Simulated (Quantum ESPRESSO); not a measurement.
**TaAu: geometry relaxation (part 1 of 3)**

The run: geometry relaxation of TaAu (slab, 6 atoms in the cell). Method and program: Kohn-Sham DFT of a periodic cell, PBE with D3(BJ), GBRV 1.5 PBE, no spin polarisation (Quantum ESPRESSO 7.5).

The structure derives from a Materials Project entry.

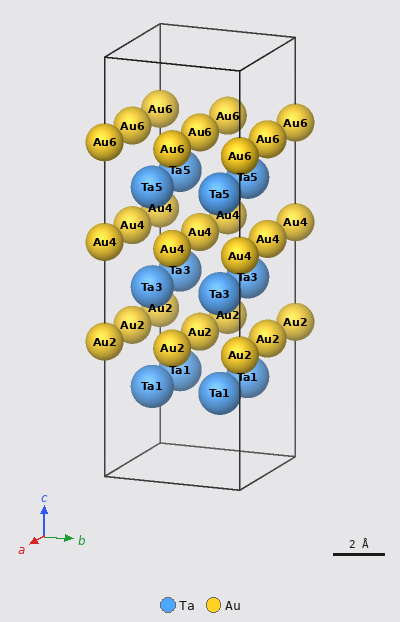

Fig. 1: The input geometry (spheres-only view of the 2 × 2 repeat of the cell, with the vacuum cut short, seen slightly off an axis; atoms are numbered from 1 in the order of the input). An atom can appear more than once, as a periodic image.

**Input**
```
&CONTROL
  calculation = 'relax'
  prefix = 'pwscf'
  outdir = './tmp'
  pseudo_dir = './pseudo'
  tprnfor = .true.
  disk_io = 'low'
  nstep = 40
  forc_conv_thr = 0.001
  etot_conv_thr = 0.0001
  tefield = .true.
  dipfield = .true.
  max_seconds = 2720
/
&SYSTEM
  ibrav = 0
  nat = 6
  ntyp = 4
  ecutwfc = 50
  ecutrho = 250
  nbnd = 48
  occupations = 'smearing'
  smearing = 'mp'
  degauss = 0.00999582
  vdw_corr = 'grimme-d3'
  dftd3_version = 4
  edir = 3
  emaxpos = 0.9802
  eopreg = 0.0396
  eamp = 0
/
&ELECTRONS
  conv_thr = 1.2d-07
  electron_maxstep = 150
  mixing_beta = 0.3
  mixing_mode = 'local-TF'
  diago_david_ndim = 4
  tqr = .true.
/
&IONS
  upscale = 10
  ion_dynamics = 'bfgs'
/
ATOMIC_SPECIES
Ta   180.9479 ta_pbe_v1.uspp.F.UPF
Au   196.9666 au_pbe_v1.uspp.F.UPF
Ta9  180.9479 ta_pbe_v1.uspp.F.UPF
Au9  196.9666 au_pbe_v1.uspp.F.UPF
CELL_PARAMETERS angstrom
   2.9136429400    0.0000000000    0.0000000000
   0.0000000000    2.9136429400    0.0000000000
   0.0000000000    0.0000000000   25.2466412000
ATOMIC_POSITIONS crystal
Ta9    0.5000000000    0.5000000000    0.2970692196  0 0 0
Au9    0.0000000000    0.0000000000    0.3782415318  0 0 0
Ta9    0.5000000000    0.5000000000    0.4594138439  0 0 0
Au     0.0000000000    0.0000000000    0.5405861561
Ta     0.5000000000    0.5000000000    0.6217584682
Au     0.0000000000    0.0000000000    0.7029307804
K_POINTS automatic
4 4 1 0 0 0
```

Hardware: 2 threads of Arm Neoverse V1, 24 GiB of memory available, shared host.

Command:
```bash
OMP_NUM_THREADS=1 mpirun -n 2 pw.x -in pw.in > pw.out
```

**The program's output**
```
This program is part of the open-source Quantum ESPRESSO suite
     for quantum simulation of materials; please cite
         "P. Giannozzi et al., J. Phys.:Condens. Matter 21 395502 (2009);
         "P. Giannozzi et al., J. Phys.:Condens. Matter 29 465901 (2017);
         "P. Giannozzi et al., J. Chem. Phys. 152 154105 (2020);
          URL
     in publications or presentations arising from this work. More details at

     Presently no symmetry can be used with electric field

     Subspace diagonalization in iterative solution of the eigenvalue problem:
     a serial algorithm will be used

     --------------------
     sticks:   dense  smooth     PW     G-vecs:    dense   smooth      PW
     Min         296     244     72                48176    34631    5954
     Max         297     245     73                48209    34640    5973
     Sum         593     489    145                96385    69271   11927

     Using Slab Decomposition

     bravais-lattice index     =            0
     lattice parameter (alat)  =       5.5060  a.u.
     unit-cell volume          =    1446.3482 (a.u.)^3
     number of atoms/cell      =            6
     number of atomic types    =            4
     number of electrons       =        72.00
     number of Kohn-Sham states=           48
     kinetic-energy cutoff     =      50.0000  Ry
     charge density cutoff     =     250.0000  Ry
     scf convergence threshold =      1.2E-07
     mixing beta               =       0.3000
     number of iterations used =            8  local-TF  mixing
     energy convergence thresh.=      1.0E-04
     force convergence thresh. =      1.0E-03
     Exchange-correlation= SLA  PW   PBE  PBE
                           (   1   4   3   4   0   0   0)
     nstep                     =           40

     celldm(1)=   5.505987  celldm(2)=   0.000000  celldm(3)=   0.000000
     celldm(4)=   0.000000  celldm(5)=   0.000000  celldm(6)=   0.000000

     crystal axes: (cart. coord. in units of alat)
               a(1) = (   1.000000   0.000000   0.000000 )
               a(2) = (   0.000000   1.000000   0.000000 )
               a(3) = (   0.000000   0.000000   8.664974 )

     reciprocal axes: (cart. coord. in units 2 pi/alat)
               b(1) = (  1.000000  0.000000  0.000000 )
               b(2) = (  0.000000  1.000000  0.000000 )
               b(3) = (  0.000000  0.000000  0.115407 )

     PseudoPot. # 1 for Ta read from file:
     ta_pbe_v1.uspp.F.UPF
     Pseudo is Ultrasoft + core correction, Zval = 13.0
     Generated by new atomic code, or converted to UPF format
     Using radial grid of  921 points,  7 beta functions with:
                l(1) =   0
                l(2) =   0
                l(3) =   1
                l(4) =   1
                l(5) =   2
                l(6) =   2
                l(7) =   3
     Q(r) pseudized with  6 coefficients,  rinner =    1.300   1.300   1.300
                                                       1.300   1.300   1.300
                                                       1.300

     PseudoPot. # 2 for Au read from file:
     au_pbe_v1.uspp.F.UPF
     Pseudo is Ultrasoft + core correction, Zval = 11.0
     Generated by new atomic code, or converted to UPF format
     Using radial grid of  985 points,  7 beta functions with:
                l(1) =   0
                l(2) =   0
                l(3) =   1
                l(4) =   1
                l(5) =   2
                l(6) =   2
                l(7) =   3
     Q(r) pseudized with  6 coefficients,  rinner =    1.900   1.900   1.900
                                                       1.900   1.900   1.900
                                                       1.900

     PseudoPot. # 3 for Ta read from file:
     ta_pbe_v1.uspp.F.UPF
     Pseudo is Ultrasoft + core correction, Zval = 13.0
     Generated by new atomic code, or converted to UPF format
     Using radial grid of  921 points,  7 beta functions with:
                l(1) =   0
                l(2) =   0
                l(3) =   1
                l(4) =   1
                l(5) =   2
                l(6) =   2
                l(7) =   3
     Q(r) pseudized with  6 coefficients,  rinner =    1.300   1.300   1.300
                                                       1.300   1.300   1.300
                                                       1.300

     PseudoPot. # 4 for Au read from file:
     au_pbe_v1.uspp.F.UPF
     Pseudo is Ultrasoft + core correction, Zval = 11.0
     Generated by new atomic code, or converted to UPF format
     Using radial grid of  985 points,  7 beta functions with:
                l(1) =   0
                l(2) =   0
                l(3) =   1
                l(4) =   1
                l(5) =   2
                l(6) =   2
                l(7) =   3
     Q(r) pseudized with  6 coefficients,  rinner =    1.900   1.900   1.900
                                                       1.900   1.900   1.900
                                                       1.900

     atomic species   valence    mass     pseudopotential
     Ta               13.00   180.94790     Ta( 1.00)
     Au               11.00   196.96660     Au( 1.00)
     Ta9              13.00   180.94790     Ta( 1.00)
     Au9              11.00   196.96660     Au( 1.00)

     No symmetry found

   Cartesian axes

     site n.     atom                  positions (alat units)
         1        Ta9    tau(   1) = (   0.5000000   0.5000000   2.5740972  )
         2        Au9    tau(   2) = (   0.0000000   0.0000000   3.2774532  )
         3        Ta9    tau(   3) = (   0.5000000   0.5000000   3.9808092  )
         4        Au     tau(   4) = (   0.0000000   0.0000000   4.6841652  )
         5        Ta     tau(   5) = (   0.5000000   0.5000000   5.3875211  )
         6        Au     tau(   6) = (   0.0000000   0.0000000   6.0908771  )

     --------------------------------------------
     DFT-D3 Dispersion Correction (3-body terms):
     --------------------------------------------
       Reference C6 values for interpolation:

         atom   Coordination number   C6
         Ta         0.000          2327.65
         Ta         1.946          1319.50
         Ta         2.899           917.54
         Ta9        0.000          2327.65
         Ta9        1.946          1319.50
         Ta9        2.899           917.54
         Au         0.000           684.71
         Au         0.985           634.31
         Au9        0.000           684.71
         Au9        0.985           634.31

       Values used:

         atom   Coordination number  R0_AB[au]  C6      C8
         Ta9        7.823            3.872    917.54 163439.10
         Au9        9.651            3.077    634.31  61970.00
         Ta9       11.463            3.872    917.54 163439.10
         Au         9.675            3.077    634.31  61970.00
         Ta        11.339            3.872    917.54 163439.10
         Au         6.136            3.077    634.31  61970.00

         Molecular C6 ( Ry / a.u.^6 ) =     27636.82

     number of k points=    10  Methfessel-Paxton smearing, width (Ry)=  0.0100
                       cart. coord. in units 2pi/alat
        k(    1) = (   0.0000000   0.0000000   0.0000000), wk =   0.1250000
        k(    2) = (   0.0000000   0.2500000   0.0000000), wk =   0.2500000
        k(    3) = (   0.0000000  -0.5000000   0.0000000), wk =   0.1250000
        k(    4) = (   0.2500000   0.0000000   0.0000000), wk =   0.2500000
        k(    5) = (   0.2500000   0.2500000   0.0000000), wk =   0.2500000
        k(    6) = (   0.2500000  -0.5000000   0.0000000), wk =   0.2500000
        k(    7) = (   0.2500000  -0.2500000   0.0000000), wk =   0.2500000
        k(    8) = (  -0.5000000   0.0000000   0.0000000), wk =   0.1250000
        k(    9) = (  -0.5000000   0.2500000   0.0000000), wk =   0.2500000
        k(   10) = (  -0.5000000  -0.5000000   0.0000000), wk =   0.1250000

     Dense  grid:    96385 G-vectors     FFT dimensions: (  27,  27, 243)

     Smooth grid:    69271 G-vectors     FFT dimensions: (  25,  25, 216)
     Real space treatment of Q(r)

     Check: negative core charge=   -0.000002

     Initializing real-space augmentation for DENSE grid
     Message from routine real_space_q:
     integrated real space q too different from target q
     Largest difference:   0.000017 for atom type # 1

     Initial potential from superposition of free atoms

     starting charge      71.9963, renormalised to      72.0000

     negative rho (up, down):  2.875E-01 0.000E+00

     Adding external electric field

     Computed dipole along edir(3) :
        Dipole               -0.0052 Ry au,         -0.0131 Debye
        Dipole field         -0.0000 Ry au,

        Potential amp.        0.0041 Ry
        Total length         45.8200 bohr

     Starting wfcs are   66 randomized atomic wfcs

     Self-consistent Calculation

     iteration #  1     ecut=    50.00 Ry     beta= 0.30
     Davidson diagonalization with overlap
     ethr =  1.00E-02,  avg # of iterations =  2.1

     negative rho (up, down):  2.925E-01 0.000E+00

     Adding external electric field

     Computed dipole along edir(3) :
        Dipole               -0.0005 Ry au,         -0.0011 Debye
        Dipole field         -0.0000 Ry au,

        Potential amp.        0.0004 Ry
        Total length         45.8200 bohr

     total energy              =    -770.63005678 Ry
     estimated scf accuracy    <       4.64098729 Ry

     iteration #  2     ecut=    50.00 Ry     beta= 0.30
     Davidson diagonalization with overlap
     ethr =  6.45E-03,  avg # of iterations =  1.0

     negative rho (up, down):  2.940E-01 0.000E+00

     Adding external electric field

     Computed dipole along edir(3) :
        Dipole               -0.0045 Ry au,         -0.0114 Debye
        Dipole field         -0.0000 Ry au,

        Potential amp.        0.0036 Ry
        Total length         45.8200 bohr

     total energy              =    -770.68040538 Ry
     estimated scf accuracy    <       1.14398417 Ry

     iteration #  3     ecut=    50.00 Ry     beta= 0.30
     Davidson diagonalization with overlap
     ethr =  1.59E-03,  avg # of iterations =  1.0

     negative rho (up, down):  2.972E-01 0.000E+00

     Adding external electric field

     Computed dipole along edir(3) :
        Dipole               -0.0123 Ry au,         -0.0312 Debye
        Dipole field         -0.0001 Ry au,

        Potential amp.        0.0098 Ry
        Total length         45.8200 bohr

     total energy              =    -770.63181439 Ry
     estimated scf accuracy    <       0.36467720 Ry

     iteration #  4     ecut=    50.00 Ry     beta= 0.30
     Davidson diagonalization with overlap
     ethr =  5.06E-04,  avg # of iterations =  2.0

     negative rho (up, down):  2.980E-01 0.000E+00

     Adding external electric field

     Computed dipole along edir(3) :
        Dipole               -0.0108 Ry au,         -0.0275 Debye
        Dipole field         -0.0001 Ry au,

        Potential amp.        0.0086 Ry
        Total length         45.8200 bohr

     total energy              =    -770.64566119 Ry
     estimated scf accuracy    <       0.38997315 Ry

     iteration #  5     ecut=    50.00 Ry     beta= 0.30
     Davidson diagonalization with overlap
     ethr =  5.06E-04,  avg # of iterations =  1.0

     negative rho (up, down):  3.002E-01 0.000E+00

     Adding external electric field

     Computed dipole along edir(3) :
        Dipole               -0.0157 Ry au,         -0.0400 Debye
        Dipole field         -0.0001 Ry au,

        Potential amp.        0.0125 Ry
        Total length         45.8200 bohr

     total energy              =    -770.64350053 Ry
     estimated scf accuracy    <       0.15150946 Ry

     iteration #  6     ecut=    50.00 Ry     beta= 0.30
     Davidson diagonalization with overlap
     ethr =  2.10E-04,  avg # of iterations =  1.0

     negative rho (up, down):  3.006E-01 0.000E+00

     Adding external electric field

     Computed dipole along edir(3) :
        Dipole               -0.0167 Ry au,         -0.0424 Debye
        Dipole field         -0.0001 Ry au,

        Potential amp.        0.0133 Ry
        Total length         45.8200 bohr

     total energy              =    -770.64564114 Ry
     estimated scf accuracy    <       0.04371586 Ry

     iteration #  7     ecut=    50.00 Ry     beta= 0.30
     Davidson diagonalization with overlap
     ethr =  6.07E-05,  avg # of iterations =  2.0

     negative rho (up, down):  3.021E-01 0.000E+00

     Adding external electric field

     Computed dipole along edir(3) :
        Dipole               -0.0207 Ry au,         -0.0527 Debye
        Dipole field         -0.0002 Ry au,

        Potential amp.        0.0165 Ry
        Total length         45.8200 bohr

     total energy              =    -770.64503235 Ry
     estimated scf accuracy    <       0.06544521 Ry

     iteration #  8     ecut=    50.00 Ry     beta= 0.30
     Davidson diagonalization with overlap
     ethr =  6.07E-05,  avg # of iterations =  1.0

     negative rho (up, down):  3.022E-01 0.000E+00

     Adding external electric field

     Computed dipole along edir(3) :
        Dipole               -0.0215 Ry au,         -0.0546 Debye
        Dipole field         -0.0002 Ry au,

        Potential amp.        0.0171 Ry
        Total length         45.8200 bohr

     total energy              =    -770.64555580 Ry
     estimated scf accuracy    <       0.00431153 Ry

     iteration #  9     ecut=    50.00 Ry     beta= 0.30
     Davidson diagonalization with overlap
     ethr =  5.99E-06,  avg # of iterations =  3.6

     negative rho (up, down):  3.029E-01 0.000E+00

     Adding external electric field

     Computed dipole along edir(3) :
        Dipole               -0.0242 Ry au,         -0.0616 Debye
        Dipole field         -0.0002 Ry au,

        Potential amp.        0.0193 Ry
        Total length         45.8200 bohr

     total energy              =    -770.64552540 Ry
     estimated scf accuracy    <       0.00062157 Ry

     iteration # 10     ecut=    50.00 Ry     beta= 0.30
     Davidson diagonalization with overlap
     ethr =  8.63E-07,  avg # of iterations =  2.6

     negative rho (up, down):  3.033E-01 0.000E+00

     Adding external electric field

     Computed dipole along edir(3) :
        Dipole               -0.0259 Ry au,         -0.0660 Debye
        Dipole field         -0.0002 Ry au,

        Potential amp.        0.0207 Ry
        Total length         45.8200 bohr

     total energy              =    -770.64553441 Ry
     estimated scf accuracy    <       0.00042905 Ry

[... 131 further cycles ...]
     iteration #  2     ecut=    50.00 Ry     beta= 0.30
     Davidson diagonalization with overlap
     ethr =  1.02E-06,  avg # of iterations =  1.0

     negative rho (up, down):  3.033E-01 0.000E+00

     Adding external electric field

     Computed dipole along edir(3) :
        Dipole               -0.0179 Ry au,         -0.0454 Debye
        Dipole field         -0.0002 Ry au,

        Potential amp.        0.0142 Ry
        Total length         45.8200 bohr

     total energy              =    -770.65165263 Ry
     estimated scf accuracy    <       0.00005517 Ry

     iteration #  3     ecut=    50.00 Ry     beta= 0.30
     Davidson diagonalization with overlap
     ethr =  7.66E-08,  avg # of iterations =  1.0

     negative rho (up, down):  3.033E-01 0.000E+00

     Adding external electric field

     Computed dipole along edir(3) :
        Dipole               -0.0178 Ry au,         -0.0453 Debye
        Dipole field         -0.0002 Ry au,

        Potential amp.        0.0142 Ry
        Total length         45.8200 bohr

     total energy              =    -770.65165058 Ry
     estimated scf accuracy    <       0.00002864 Ry

     iteration #  4     ecut=    50.00 Ry     beta= 0.30
     Davidson diagonalization with overlap
     ethr =  3.98E-08,  avg # of iterations =  1.0

     negative rho (up, down):  3.033E-01 0.000E+00

     Adding external electric field

     Computed dipole along edir(3) :
        Dipole               -0.0177 Ry au,         -0.0451 Debye
        Dipole field         -0.0002 Ry au,

        Potential amp.        0.0141 Ry
        Total length         45.8200 bohr

     total energy              =    -770.65164957 Ry
     estimated scf accuracy    <       0.00000535 Ry

     iteration #  5     ecut=    50.00 Ry     beta= 0.30
     Davidson diagonalization with overlap
     ethr =  7.43E-09,  avg # of iterations =  3.0

     negative rho (up, down):  3.033E-01 0.000E+00

     Adding external electric field

     Computed dipole along edir(3) :
        Dipole               -0.0177 Ry au,         -0.0450 Debye
        Dipole field         -0.0002 Ry au,

        Potential amp.        0.0141 Ry
        Total length         45.8200 bohr

     total energy              =    -770.65165038 Ry
     estimated scf accuracy    <       0.00000067 Ry

     iteration #  6     ecut=    50.00 Ry     beta= 0.30
     Davidson diagonalization with overlap
     ethr =  9.36E-10,  avg # of iterations =  1.7

     negative rho (up, down):  3.033E-01 0.000E+00

     Adding external electric field

     Computed dipole along edir(3) :
        Dipole               -0.0176 Ry au,         -0.0447 Debye
        Dipole field         -0.0002 Ry au,

        Potential amp.        0.0140 Ry
        Total length         45.8200 bohr

     total energy              =    -770.65165035 Ry
     estimated scf accuracy    <       0.00000065 Ry

     iteration #  7     ecut=    50.00 Ry     beta= 0.30
     Davidson diagonalization with overlap
     ethr =  8.99E-10,  avg # of iterations =  1.0

     negative rho (up, down):  3.033E-01 0.000E+00

     Adding external electric field

     Computed dipole along edir(3) :
        Dipole               -0.0175 Ry au,         -0.0446 Debye
        Dipole field         -0.0002 Ry au,

        Potential amp.        0.0140 Ry
        Total length         45.8200 bohr

     total energy              =    -770.65165035 Ry
     estimated scf accuracy    <       0.00000042 Ry

     iteration #  8     ecut=    50.00 Ry     beta= 0.30
     Davidson diagonalization with overlap
     ethr =  5.87E-10,  avg # of iterations =  1.0

     negative rho (up, down):  3.033E-01 0.000E+00

     Adding external electric field
```

Cost: the PBE+D3(BJ) relaxation behind this (6 atoms in its input) took 11 min (wall time) on 2 MPI ranks of Arm Neoverse V1. The machine was shared, so the time is rough.
